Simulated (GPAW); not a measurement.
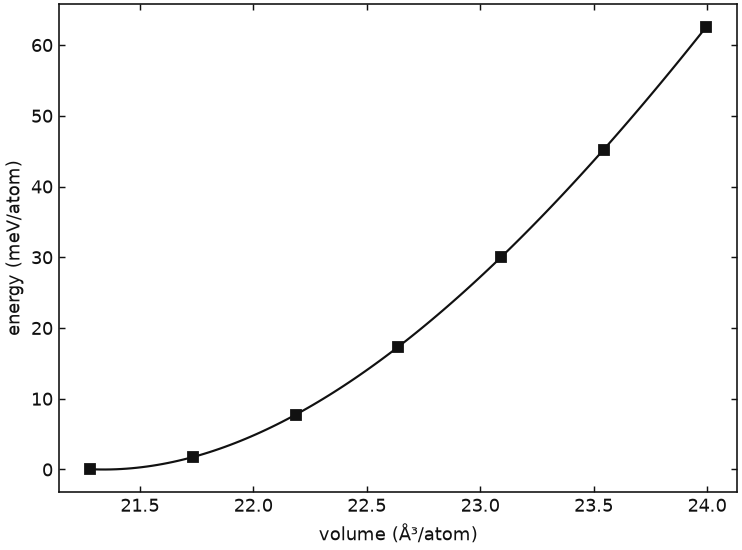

The picture above shows the energy against volume for Ge, space group Fd-3m (No. 227).

Structure:
```xyz
2
Lattice="0.0000 2.8289 2.8289 2.8289 0.0000 2.8289 2.8289 2.8289 0.0000" Properties=species:S:1:pos:R:3 pbc="T T T"
Ge    4.2434    4.2434    4.2434
Ge    2.8289    2.8289    2.8289
```

Computed with GPAW 26.7.0: PAW DFT in plane waves, on a grid or in atomic orbitals, no spin polarisation; energies at scaled volumes of the given cell, shape and fractions fixed, counted from the fit's minimum, third-order Birch-Murnaghan fit. Level: RPBE with D3(BJ).

| setting | value |
| --- | --- |
| k mesh | 8×8×8 |
| occupations | Fermi–Dirac |
| smearing width | 0.05 eV |
| potentials | GPAW PAW data sets (gpaw data 1.2.1) |
| wave cutoff | 600 eV |
| program settings | basis pw |

From this curve and the settings, what does the calculation give for the pressure at the same points?

The pressure falls from 0.16 GPa at volume 21.28 Å³/atom to −6.51 GPa at 24.00 Å³/atom, and changes sign near 21.33 Å³/atom.

| volume (Å³/atom) | pressure (GPa) |
| --- | --- |
| 21.28 | 0.16 |
| 21.73 | −1.43 |
| 22.19 | −2.82 |
| 22.64 | −4.01 |
| 23.09 | −4.99 |
| 23.54 | −5.82 |
| 24.00 | −6.51 |

Note: the fit and the printed pressures don't fully agree, or the minimum lies near the end of the range.

The RPBE+D3(BJ) equation of state behind this (2 atoms in its input) needed 53 s of wall time on one thread of Arm Neoverse V2. The host was shared, so the time is rough.
